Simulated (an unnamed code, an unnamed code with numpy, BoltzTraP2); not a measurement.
## BaS: |S| of electrons against n = N_ionised, fitted and tested on a withheld row

System: BaS, 1 Ba and 1 S in the cell, space group Fm-3m. Cell as run: a = 4.546, b = 4.546, c = 4.546 Å, angles 60.0, 60.0, 60.0°, 2 atoms. From the study “What limits the mobility in BaS”.

Method: DFT PBE, scalar-relativistic, plane waves, PAW (unnamed code). Settings shared by all rows: cutoff 420 eV. The relaxation-time mobilities include in-scattering, computed again from the inputs after a first pass without it. The continuum model cannot tell whether a carrier traps itself on a few atoms, as holes do in many halides and oxides. Two models stand side by side: the polaron model dresses the carrier and counts polar modes alone, while the relaxation-time model keeps the bare mass and adds acoustic and impurity scattering, so their mobilities need not agree. Hellwarth's formula also reads low where kT is well under the phonon energy, by about 3kT/2ħω. These are closed-form models on parabolic, isotropic bands, good for trends.

Parabolic valleys; elastic rates added, polar scattering with in-scattering (Rode's ladder).

Results; the value marked ? is withheld:

```
n = N_ionised (cm⁻³)  |S| of electrons (μV/K)
            1.000e15                     1078
            1.000e16                      880
            1.000e17                      683
            1.000e18                        ?
            1.000e19                      301
            1.000e20                      136
```

**Question.** Fit the rows given and predict the |S| of electrons at n = N_ionised = 1.000e18 cm⁻³.

**Law.** For a non-degenerate semiconductor the Seebeck coefficient moves by (k/e) ln 10 = 198 μV/K for each decade of carriers, a straight line in log10 n. Only rows with |S| over 200 μV/K (a picked bound, near the onset of degeneracy) and past any maximum of |S| are used. In symbols, S = c0 + c1 log10 n, with |S| of electrons in μV/K.

**Fit.** Least squares on 4 rows: the means are 16.75 for log10 n and 735.5 for the value; the sums about the means are Sxx = 8.75 and Sxy = -1698.5. So c1 = Sxy/Sxx = -194.11 and c0 = 735.5 − c1 × 16.75 = 3986.91.

```
n = N_ionised (cm⁻³)  log10 n  computed     fit  computed − fit
            1.000e15       15      1078  1075.3             2.7
            1.000e16       16       880   881.1            -1.1
            1.000e17       17       683   687.0            -4.0
            1.000e19       19       301   298.8             2.2
```

The slope is -194 μV/K a decade, 98 % of the non-degenerate 198.

**Prediction.** At n = N_ionised = 1.000e18 cm⁻³, log10 n = 18, so the law predicts 492.9 μV/K. The computed value is 489 μV/K, 3.9 below the prediction (0.8 % of it). The row lies between fitted rows, so this is an interpolation. The miss is 1.4 times the rms residual of the fit, 2.7.

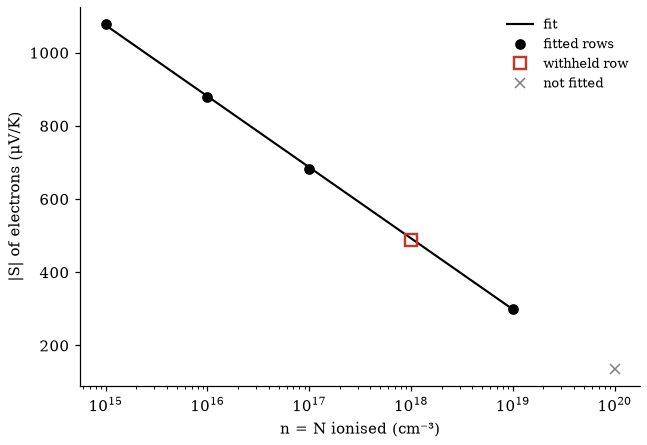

The rows, the fitted law and the withheld row.

Wall times in the study that this comes from, which may hold more runs than are used here (BaS, 2 atoms), all on 2 threads of Intel Xeon Platinum 8259CL at 2.50GHz (Skylake/Cascade Lake), shared host:

| program | run | level | k-mesh | cutoff | dense mesh | runs | wall time |
| --- | --- | --- | --- | --- | --- | --- | --- |
| unnamed code | SCF | PBE | 6×6×6 | 420 eV | – | 3 | 2.9 to 4.6 s each |
| unnamed code | cell relaxation | PBE | 8×8×8 | 420 eV | – | 2 | 2.2 to 7.7 s each |
| unnamed code | SCF, dense-mesh levels and bands, from a saved state | PBE | 8×8×8 | 420 eV | 18×18×18 | 1 | 4.4 s |
| unnamed code | SCF and states at listed k-points, from a saved state | PBE | 8×8×8 | 420 eV | – | 1 | 3.6 s |
| BoltzTraP2 | BoltzTraP2 interpolation and integration | PBE | – | – | 18×18×18 | 2 | 7.3 to 7.6 s each |
| unnamed code | SCF and states at listed k-points | PBE | 6×6×6 | 420 eV | – | 6 | 1.1 to 1.7 s each |
| unnamed code | DFPT phonons | PBE | 8×8×8 | 420 eV | – | 1 | 25 s |
| unnamed code | SCF | PBE, spin-orbit | 8×8×8 | 420 eV | – | 1 | 5.6 s |
| unnamed code | SCF, dense-mesh levels and bands, from a saved state | PBE, spin-orbit | 8×8×8 | 420 eV | 16×16×16 | 1 | 33 s |
| unnamed code | SCF and states at listed k-points, from a saved state | PBE, spin-orbit | 8×8×8 | 420 eV | – | 1 | 32 s |
| BoltzTraP2 | BoltzTraP2 interpolation and integration | PBE, spin-orbit | – | – | 16×16×16 | 1 | 7.6 s |
| unnamed code | SCF | PBE | 8×8×8 | 770 eV | – | 1 | 2.4 s |
| unnamed code | SCF, dense-mesh levels and bands, from a saved state | PBE | 8×8×8 | 770 eV | 18×18×18 | 1 | 15 s |
| unnamed code | SCF and states at listed k-points, from a saved state | PBE | 8×8×8 | 770 eV | – | 1 | 11 s |

[Launcher and loader lines and one remark on files are left out of these logs.]

[Logs are printed without paths, hosts, clocks, repeated set-up lines and the standing remarks that a program may print on its own settings, such as how far it seeks lower states.]

[Hosts, paths, dates, database ids (printed as entryN), source tags and the programs' standing remarks are cut or masked in the printed files.]
